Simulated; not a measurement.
# The crystal structure of KCl

KCl, cubic, space group Pm3̄m (No. 221); a = 3.636 Å. Cell and atoms were relaxed with LDA.

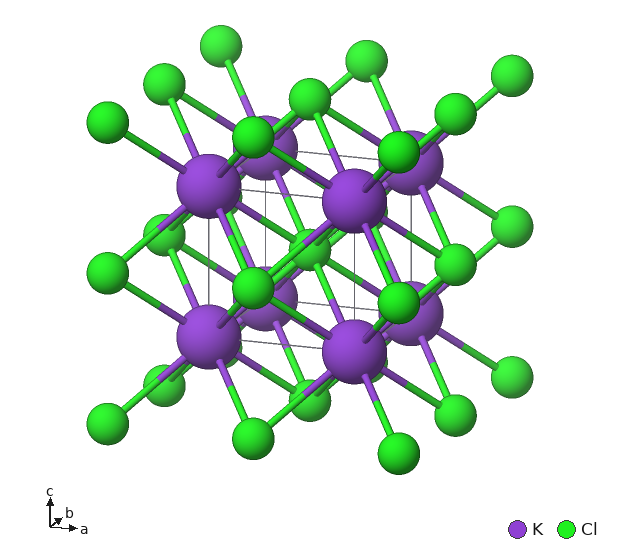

The frame is the conventional cell. Atoms beyond the cell are drawn where they complete the neighbours of those inside.

## Questions

1. How many Cl atoms surround each K, and how are they arranged?
2. And seen from Cl: to which atoms is it bound?
3. Which formula do these two numbers give?

## Answers

1. Eight Cl, at the corners of a regular cube, 3.15 Å away.
2. To eight K.
3. Each K has 8 bonds to Cl and each Cl has 8 to K, so there is 8/8 = 1 Cl for each K: KCl.

This is not the usual form of KCl, which has the space group Fm3̄m.

Run time: 0.91 s on 4 threads of Arm Neoverse V1, shared host (cell relaxation, LDA, KCl, 2 atoms, k-mesh 6×6×6, cutoff 420 eV).
